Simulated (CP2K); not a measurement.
# C2H5F (SMILES CCF) at B3LYP/aug-cc-pVDZ

What is the energy change on altering one bond length of C2H5F at B3LYP/aug-cc-pVDZ? 

The calculation is run with CP2K 2026.2.

**Experimental background.**

NIST CCCBDB quotes, for the gas: dipole moment 1.96 D.

The runs below are set against these values where they give the same quantity.

## Step 1: The system as given

The species is C2H5F (8 atoms), meant as a singlet with charge 0. As SMILES, `CCF`. The shape is that of a PBE0-D4/def2-TZVP optimisation.

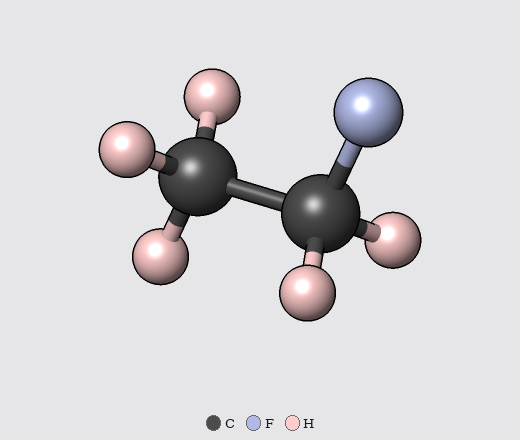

The structure, seen from a chosen angle (carbon dark grey, fluorine light blue, hydrogen pink).

## Step 2: A single-point energy at B3LYP/aug-cc-pVDZ

Input file run.inp:

```
&GLOBAL
  PROJECT run
  RUN_TYPE ENERGY
  PRINT_LEVEL MEDIUM
&END GLOBAL

&FORCE_EVAL
  METHOD Quickstep
  &DFT
    BASIS_SET_FILE_NAME ./aug_cc_pvdz.basis
    POTENTIAL_FILE_NAME POTENTIAL
    CHARGE 0
    MULTIPLICITY 1
    ! Quickstep
    &QS
      METHOD GAPW
      EPS_DEFAULT 1.0E-10
    &END QS
    ! real-space grids
    &MGRID
      CUTOFF 280
      REL_CUTOFF 50
      NGRIDS 4
    &END MGRID
    ! cluster boundary conditions
    &POISSON
      PERIODIC NONE
      POISSON_SOLVER WAVELET
    &END POISSON
    ! self-consistent field
    &SCF
      SCF_GUESS ATOMIC
      EPS_SCF 1.0E-07
      MAX_SCF 100
      ADDED_MOS 5
      &DIAGONALIZATION
        ALGORITHM STANDARD
      &END DIAGONALIZATION
      &MIXING
        METHOD DIRECT_P_MIXING
        ALPHA 0.4
      &END MIXING
    &END SCF
    ! functional
    &XC
      &XC_FUNCTIONAL
        &HYB_GGA_XC_B3LYP
        &END HYB_GGA_XC_B3LYP
      &END XC_FUNCTIONAL
      &HF
        FRACTION 0.2
        &SCREENING
          EPS_SCHWARZ 1.0E-10
          SCREEN_ON_INITIAL_P F
        &END SCREENING
        &INTERACTION_POTENTIAL
          POTENTIAL_TYPE COULOMB
        &END INTERACTION_POTENTIAL
        &MEMORY
          MAX_MEMORY 1050
        &END MEMORY
      &END HF
    &END XC
    ! extra output
    &PRINT
      &MOMENTS
        PERIODIC F
        REFERENCE COM
        MAX_MOMENT 1
      &END MOMENTS
      &MO ON
        ENERGIES T
        OCCUPATION_NUMBERS T
        NDIGITS 6
        &EACH
          QS_SCF 0
        &END EACH
        ADD_LAST NUMERIC
      &END MO
      &LOWDIN ON
      &END LOWDIN
      &HIRSHFELD OFF
      &END HIRSHFELD
    &END PRINT
  &END DFT
  ! atoms, cell and kinds
  &SUBSYS
    ! vacuum box
    &CELL
      ABC [angstrom] 14.7 14.7 14.7
      PERIODIC NONE
    &END CELL
    &COORD
      SCALED T
      C    0.46317007   0.53987415   0.48287075
      C    0.51827891   0.46055442   0.51655102
      F    0.60568707   0.48862925   0.53804762
      H    0.39431293   0.51745918   0.46600000
      H    0.49380272   0.56923469   0.42193197
      H    0.45850340   0.59267007   0.53487075
      H    0.52410204   0.40732993   0.46482993
      H    0.48870748   0.43083333   0.57806803
    &END COORD
    &KIND C
      BASIS_SET aug-cc-pVDZ
      POTENTIAL ALL
      LEBEDEV_GRID 194
      RADIAL_GRID 100
    &END KIND
    &KIND F
      BASIS_SET aug-cc-pVDZ
      POTENTIAL ALL
      LEBEDEV_GRID 194
      RADIAL_GRID 100
    &END KIND
    &KIND H
      BASIS_SET aug-cc-pVDZ
      POTENTIAL ALL
      LEBEDEV_GRID 194
      RADIAL_GRID 100
    &END KIND
  &END SUBSYS
&END FORCE_EVAL
```

Run with:

```bash
$ OMP_NUM_THREADS=1 cp2k.psmp run.inp > run.out
```

Log:

```text
CP2K| version string:                                       CP2K version 2026.2
[...]
 GLOBAL| Method name                                                        CP2K
[...]
 GLOBAL| Run type                                                         ENERGY
[...]
 DFT| Spin restricted Kohn-Sham (RKS) calculation                            RKS
 DFT| Multiplicity                                                             1
[...]
 DFT| Charge                                                                   0
[...]
 FUNCTIONAL| HYB_GGA_XC_B3LYP:
[...]
 QS| Method:                                                                GAPW
[...]
 QS| Density cutoff [a.u.]:                                                140.0
[...]
 QS| Relative density cutoff [a.u.]:                                        25.0
[...]
                             - Atoms:                                          8
[...]
                             - Spherical basis functions:                    114
[...]
 Number of electrons:                                                         26
[...]
     1 P_Mix/Diag. 0.40E+00   17.5     0.97752555      -179.4536072801 -1.79E+02
[...]
    15 DIIS/Diag.  0.57E-07    7.3     0.00000005      -179.0853385463 -4.55E-13
  *** SCF run converged in    15 steps ***
[...]
  Overlap energy of the core charge distribution:               0.00000417932580
  Self energy of the core charge distribution:               -169.84125271724756
  Core Hamiltonian energy:                                    -16.75218429127485
  Hartree energy:                                              46.12526322367629
  Exchange-correlation energy:                                 -7.30718329503661
  Hartree-Fock Exchange energy:                                -4.43720850793582
[...]
                     Mulliken Population Analysis
 #  Atom  Element  Kind  Atomic population                           Net charge
       1     C        1          5.249886                              0.750114
       2     C        1          4.854450                              1.145550
       3     F        2          9.438520                             -0.438520
       4     H        3          1.223840                             -0.223840
       5     H        3          1.248596                             -0.248596
       6     H        3          1.248775                             -0.248775
       7     H        3          1.368000                             -0.368000
       8     H        3          1.367932                             -0.367932
 # Total charge                             26.000000                  0.000000
[...]
  Dipole moment [Debye]
    X= -0.1832222E+01 Y= -0.3694040E+00 Z= -0.4960300E+00  Total=      1.9337895
 ENERGY| Total FORCE_EVAL ( QS ) energy [hartree]           -179.085338546258100
[...]
```

Wall time 2.1 min (1 thread of Intel Xeon Platinum 8259CL at 2.50GHz (Skylake/Cascade Lake), shared host); peak memory 1.4 GiB.

## Step 3: The distorted shape at the same level

Input file molecule.inp:

```
&GLOBAL
    PROJECT molecule
    RUN_TYPE ENERGY
    PRINT_LEVEL MEDIUM
&END GLOBAL

&FORCE_EVAL
    METHOD Quickstep
    &DFT
        BASIS_SET_FILE_NAME ./aug_cc_pvdz.basis
        POTENTIAL_FILE_NAME POTENTIAL
        &QS
            METHOD GAPW
            EPS_DEFAULT 1.0E-10
        &END QS
        &MGRID
            CUTOFF 280
            REL_CUTOFF 50
            NGRIDS 4
        &END MGRID
        &POISSON
            PERIODIC NONE
            POISSON_SOLVER WAVELET
        &END POISSON
        &SCF
            SCF_GUESS ATOMIC
            EPS_SCF 1.0E-07
            MAX_SCF 150
            ADDED_MOS 10
            &DIAGONALIZATION
                ALGORITHM STANDARD
            &END DIAGONALIZATION
            &MIXING
                METHOD DIRECT_P_MIXING
                ALPHA 0.4
            &END MIXING
        &END SCF
        &XC
            &XC_FUNCTIONAL
                &HYB_GGA_XC_B3LYP
                &END HYB_GGA_XC_B3LYP
            &END XC_FUNCTIONAL
            &HF
                FRACTION 0.2
                &SCREENING
                    EPS_SCHWARZ 1.0E-10
                &END SCREENING
                &MEMORY
                    MAX_MEMORY 1050
                &END MEMORY
            &END HF
        &END XC
        &PRINT
            &MOMENTS
                PERIODIC F
                REFERENCE COM
                MAX_MOMENT 1
            &END MOMENTS
            &MO ON
                ENERGIES T
                OCCUPATION_NUMBERS T
                NDIGITS 6
                &EACH
                    QS_SCF 0
                &END EACH
                ADD_LAST NUMERIC
            &END MO
            &LOWDIN ON
            &END LOWDIN
            &HIRSHFELD OFF
            &END HIRSHFELD
        &END PRINT
    &END DFT
    &SUBSYS
        &CELL
            ABC 14.7 14.7 14.7
            PERIODIC NONE
        &END CELL
        &COORD
            C      6.808600     7.936150     7.322132
            C      7.618700     6.770150     7.817232
            F      8.903600     7.182850     8.133232
            H      5.796400     7.606650     7.074132
            H      7.484033     8.583533     5.978468
            H      6.740000     8.712250     8.086533
            H      7.704300     5.987750     7.056932
            H      7.184000     6.333250     8.721532
        &END COORD
        &KIND C
            BASIS_SET aug-cc-pVDZ
            POTENTIAL ALL
            LEBEDEV_GRID 194
            RADIAL_GRID 100
        &END KIND
        &KIND F
            BASIS_SET aug-cc-pVDZ
            POTENTIAL ALL
            LEBEDEV_GRID 194
            RADIAL_GRID 100
        &END KIND
        &KIND H
            BASIS_SET aug-cc-pVDZ
            POTENTIAL ALL
            LEBEDEV_GRID 194
            RADIAL_GRID 100
        &END KIND
    &END SUBSYS
&END FORCE_EVAL
```

Run with:

```bash
$ OMP_NUM_THREADS=1 cp2k.psmp -i molecule.inp > molecule.out 2>&1
```

Log, cut to the lines that bear on the results:

```text
CP2K| version string:                                       CP2K version 2026.2
[...]
 GLOBAL| Method name                                                        CP2K
[...]
 GLOBAL| Run type                                                         ENERGY
[...]
 DFT| Spin restricted Kohn-Sham (RKS) calculation                            RKS
 DFT| Multiplicity                                                             1
[...]
 DFT| Charge                                                                   0
[...]
 FUNCTIONAL| HYB_GGA_XC_B3LYP:
[...]
 QS| Method:                                                                GAPW
[...]
 QS| Density cutoff [a.u.]:                                                140.0
[...]
 QS| Relative density cutoff [a.u.]:                                        25.0
[...]
                             - Atoms:                                          8
[...]
                             - Spherical basis functions:                    114
[...]
 Number of electrons:                                                         26
[...]
     1 P_Mix/Diag. 0.40E+00   17.7     0.95260536      -179.2889445175 -1.79E+02
[...]
    16 DIIS/Diag.  0.67E-07    7.1     0.00000004      -179.0131859816  4.26E-13
  *** SCF run converged in    16 steps ***
[...]
  Overlap energy of the core charge distribution:               0.00000333641905
  Self energy of the core charge distribution:               -169.84125271724756
  Core Hamiltonian energy:                                    -17.06709283762931
  Hartree energy:                                              46.40381893130684
  Exchange-correlation energy:                                 -7.20542911194100
  Hartree-Fock Exchange energy:                                -4.40677976493787
[...]
                     Mulliken Population Analysis
 #  Atom  Element  Kind  Atomic population                           Net charge
       1     C        1          5.723009                              0.276991
       2     C        1          4.836822                              1.163178
       3     F        2          9.433712                             -0.433712
       4     H        3          1.235151                             -0.235151
[...]
  Dipole moment [Debye]
    X= -0.1970582E+01 Y= -0.6858131E+00 Z= -0.9891645E-03  Total=      2.0865120
 ENERGY| Total FORCE_EVAL ( QS ) energy [hartree]           -179.013185981642664
[...]
```

It took 2.2 min on 1 thread of Intel Xeon Platinum 8259CL at 2.50GHz (Skylake/Cascade Lake), shared host; peak memory 1.4 GiB.

## Step 4: Results

At B3LYP/aug-cc-pVDZ:

```
                                                         quantity          value
                                        first shape: total energy  -179.08534 Eh
                                       first shape: dipole moment         1.93 D
                                         first shape: HOMO energy       -9.17 eV
                                         first shape: LUMO energy       -0.26 eV
                                       first shape: HOMO–LUMO gap        8.91 eV
                                    distorted shape: total energy  -179.01319 Eh
                                   distorted shape: dipole moment         2.09 D
                                     distorted shape: HOMO energy       -8.59 eV
                                     distorted shape: LUMO energy       -0.96 eV
                                   distorted shape: HOMO–LUMO gap        7.63 eV
energy change with the C1–H5 bond stretched from 1.092 to 1.637 Å       1.963 eV
```

With the C1–H5 bond stretched from 1.092 to 1.637 Å the energy rises by 1.96 eV (189 kJ/mol). The first shape isn't relaxed at this level, so the change isn't measured from a minimum. Experiment gives 1.96 D for the dipole moment (NIST CCCBDB), so the computed value is 0.03 D (1.3 %) too low.
